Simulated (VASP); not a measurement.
# The crystal structure of HoSb

HoSb in the cubic space group Fm3̄m, with a = 6.186 Å. The picture shows the structure after relaxing cell and atoms with r²SCAN+U in VASP.

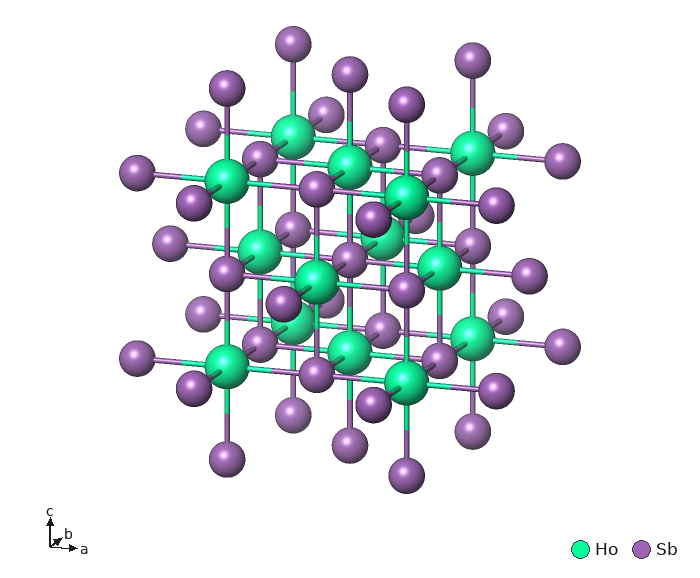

Atoms beyond the cell are drawn where they complete the neighbours of those inside.

Around each Ho lie six Sb, at the corners of a regular octahedron, 3.09 Å away. The HoSb₆ octahedra share edges and corners with one another. Each Sb is bound to six Ho. The bonds link all atoms into one three-dimensional net.

The conventional cell holds 4 formula units in 236.7 Å³, which makes a density of 8.05 g/cm³. The relaxed cell's volume is 2.7 % larger than the measured one.

Cost of the run (VASP, cell relaxation, r2SCAN+U, spin-polarised, HoSb, 2 atoms, k-mesh 6×6×6, cutoff 450 eV): 8.9 min of wall time on 2 MPI ranks of AMD EPYC 7R43 (Zen 3), shared host.
